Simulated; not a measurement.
**A series of single points on ZnCu**

System: ZnCu (Pm-3m, 2 atoms in the cell).
Method: Kohn-Sham DFT of a periodic cell, PBEsol, built-in PAW, no spin polarisation.

The 5 runs differ only in the geometry, by a strain of the cell at fixed fractional positions. Against run 3, the strain is εxy = η. The structure derives from an entry of the Crystallography Open Database.

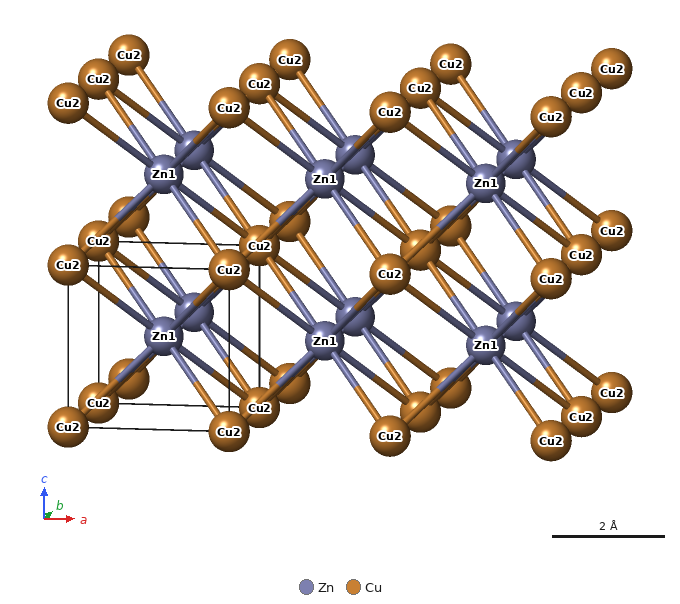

Figure 1. The structure of run 3 (ball-and-stick view of the cell of the calculation, repeated 3 × 2 × 2, seen slightly off an axis; atoms are numbered from 1 in the order of the input).

**Input of run 3**
```yaml
crystal:
  lattice:
    - [2.945, 0.0, 0.0]
    - [0.0, 2.945, 0.0]
    - [0.0, 0.0, 2.945]
  atoms:
    - { symbol: Zn, position: [0.5, 0.5, 0.5] }
    - { symbol: Cu, position: [0.0, 0.0, 0.0] }
hamiltonian:
  xc: pbesol
  pseudopotentials: { kind: paw }
kpoints:
  mp_grid: { grid: [8, 8, 8] }
scf:
  occupations: { method: fermi_dirac, width: 0.05 }
output:
  forces: true
  stress: true
  eigenvalues: true
```

Command:
```bash
dft run input.yaml --threads 2 --pin off --max-ram 5632MiB --backend cpu --events-out ev --progress --plain --runs-dir out
```

Run 4 differs from it as follows:
```diff
-    - [2.945, 0.0, 0.0]
-    - [0.0, 2.945, 0.0]
+    - [2.945, 0.014725, 0.0]
+    - [0.014725, 2.945, 0.0]
```

**Results, with one run withheld**

```csv
run,strain parameter η (%),"free energy per atom, from the lowest run given (meV)",pressure (GPa)
1,−1.0000,1.46,−4.37
2,−0.5000,0.36,−4.39
3,0.0000,0.00,−4.40
4,0.5000,?,?
5,2.0000,5.78,−4.27
```

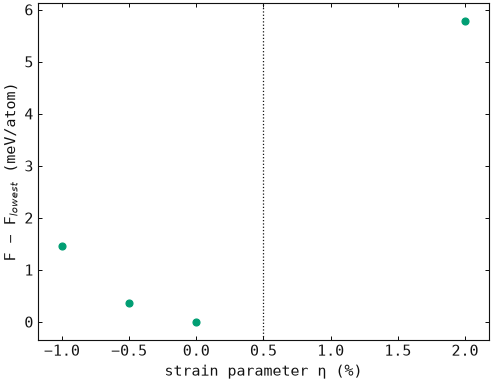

Figure 2. Free energy per atom of the runs given; the dotted line marks run 4.

Fit the runs given and predict run 4.

A quadratic polynomial in the coordinate, fitted to the 4 runs given, misses them by under 0.01 meV per atom. With x = η − 0.1250, it reads F = 0.01841 + 0.35258 x + 1.4509 x² (meV per atom). At run 4 it gives 0.35 meV per atom, and the run itself gives 0.36. The fit has its minimum at η = 0.0035 %.

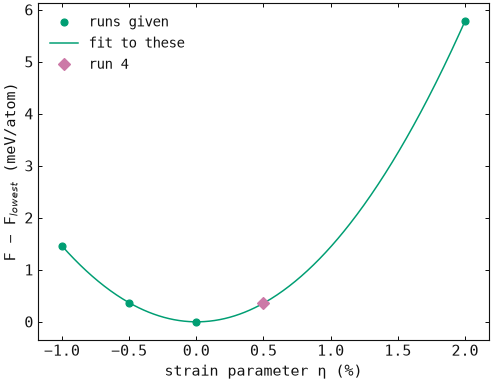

Figure 3. The fit and the withheld run.

**Output, shortened to warnings, some set-up lines, iterations and results (run 4)**
```
Basis set: ecut = 420 eV, 485 PW (Γ), exchange–correlation on 40×40×40 points (8 copies of the dense FFT grid, shifted against one another)
Symmetry: 8 space group operations
k-points: 105 of 512
Initial density: superposition of atomic densities (neutral atoms: chi_scale 0, normalization atom), corrected by the library's trained network
[...]
SCF iter   1: F=—  HF=-9869.884126 eV  |F-HF|=—  |Δ(HF+E_count)|=         —  Δρ=1.29e-2  dr2=2.23e-2  ethr=1.77e-3  ⟨swp⟩=5.7  Hψ=9015  notcnv=0
SCF iter   2: F=—  HF=-9869.879613 eV  |F-HF|=—  |Δ(HF+E_count)|=   4.51e-3  Δρ=9.95e-4  dr2=1.97e-4  ethr=7.20e-5  ⟨swp⟩=2.5  Hψ=4566  notcnv=0  defer=33
SCF iter   3: F=—  HF=-9869.879470 eV  |F-HF|=—  |Δ(HF+E_count)|=   1.44e-4  Δρ=8.23e-4  dr2=6.62e-5  ethr=6.35e-7  ⟨swp⟩=2.0  Hψ=3691  notcnv=0  defer=33
SCF iter   4: F=—  HF=-9869.879498 eV  |F-HF|=—  |Δ(HF+E_count)|=   2.85e-5  Δρ=3.96e-4  dr2=2.42e-5  ethr=2.14e-7  ⟨swp⟩=2.3  Hψ=2880  notcnv=0  defer=33
SCF iter   5: F=—  HF=-9869.879488 eV  |F-HF|=—  |Δ(HF+E_count)|=   1.01e-5  Δρ=2.66e-5  dr2=1.68e-7  ethr=7.80e-8  ⟨swp⟩=2.0  Hψ=3104  notcnv=0  defer=33
SCF iter   6: F=-9869.879488 eV  HF=-9869.879488 eV  |F-HF|=3.04e-9  |Δ(HF+E_count)|=   1.50e-8  Δρ=3.09e-6  dr2=1.89e-9  ethr=3.23e-10  ⟨swp⟩=5.9  Hψ=9425  notcnv=0
SCF 1 converged in 6 iterations: F = -9869.879488 eV  dr2 = 1.89e-9
SCF converged after 6 iterations
Free energy (F): -9869.879488 eV
Harris-Foulkes:  -9869.879488 eV  (|F-HF|=3.04e-9)
Internal energy: -9869.874408 eV  (E = F + TS)
E sigma→0 (E₀):  -9869.876948 eV
Entropy (-TS):   -0.005080 eV (-2.540 meV/atom)
Fermi energy:    14.088416 eV
--- Per-component energies (eV) ---
  E_band       = -321.264879
  E_kinetic    = 431.957745
  E_local      = -5792.742835  (includes V_loc(G=0)·N_el)
  E_nonlocal   = 1004.399153
  E_hartree    = 2523.305892
  E_xc         = -225.709366
  E_vxc        = -169.187093  (∫ρ·V_xc dr)
  E_paw        = -3415.143568  (= ΣΔE_a)
  E_vpaw       = -842.303991  (= ΣTr[D̂ρ^β])
  E_aug_tail   = -0.000045  (compensation charges beyond the density's cutoff)
  E_ewald      = -4396.944942
  E_core_change = 1.003557  (= ΣΔE_core)
  E_smearing   = -0.005080  (= −TS)
  E_closure    = -0.000000  (closes the sum)
  Σ components = -9869.879488   (vs F -9869.879488, Δ=0.00e0)
--- Forces (eV/Å), atoms counted from 1 ---
  atom   1  Zn     0.00000000     0.00000000     0.00000000
  atom   2  Cu    -0.00000000    -0.00000000     0.00000000
  max |Σ_I F_I| component: 3.79e-29 eV/Å
--- Stress (GPa, compression-positive) ---
       -4.395713      -0.951245       0.000000
       -0.951245      -4.395713       0.000000
        0.000000       0.000000      -4.383247
  P = ⅓ Tr σ = -4.3916 GPa (-43.916 kbar)
```

Time and hardware: 5 timed runs behind this (PBEsol single point; inputs of 2 atoms) took 0.77 to 1.6 s of wall time each (median 1.5 s), on 2 threads of Arm Neoverse V1. The hosts were shared, so the times are rough. The program was a development build.
